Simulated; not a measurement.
# Energy cuts through the bands of monolayer TlI

A single sheet of TlI, cut from the crystal (space group Cmcm), with relaxed atoms (a = 5.240 Å and b = 4.570 Å in the plane). On the left, the states along lines of the zone; on the right, cuts at fixed wave vector, each scaled to its own maximum. Computed with LDA (a plane-wave cutoff of 420 eV and 6 × 6 × 1 k-points). Zero is the highest filled state on the path.

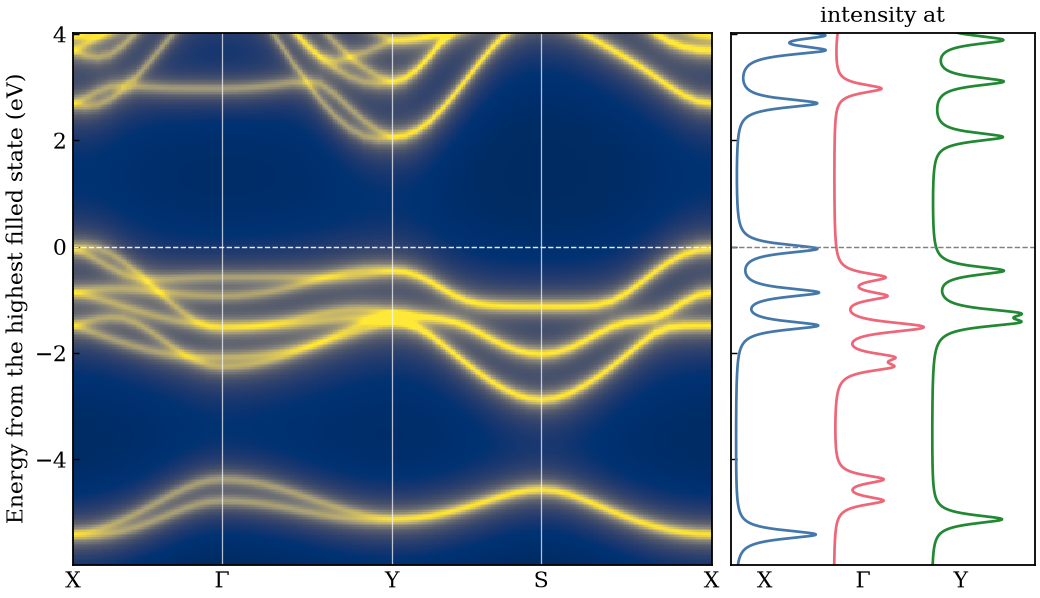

## Read from the plot

1. At which energies does the curve at Γ peak, counting down from zero?
2. Is this a metal or does it have a gap?

## Answers

1. At −0.58, −0.93, −1.51 and −2.09 eV (and deeper ones).
2. The highest filled state on the path lies between X and Γ, about 8 % of the way from X, the lowest empty one between Y and Γ, about 8 % of the way from Y: an indirect gap of 2.02 eV, with 2.45 eV for the smallest vertical step, between Y and Γ, about 8 % of the way from Y.

For this picture levels are drawn 200 meV wide (full width at half height), and joined by number between the computed points, so a crossing can look like a narrow gap; bright means much weight. The map holds no matrix elements and no lifetime beyond the drawn width, so a measured spectrum would differ in brightness. Photoemission itself sees only the part below zero. Whether TlI takes this crystal structure at room conditions isn't tested here. Gaps from this functional are too small as a rule. Spin–orbit coupling is left out. It splits the 6p states of Tl by over 1 eV, so the real states there look different.

Measured cost: 11 s on 4 threads of Intel Xeon Platinum 8488C (Sapphire Rapids), shared host (SCF, states at listed k-points, fields at the nuclei and DOS, LDA, TlI, 4 atoms, k-mesh 6×6×1, cutoff 420 eV).
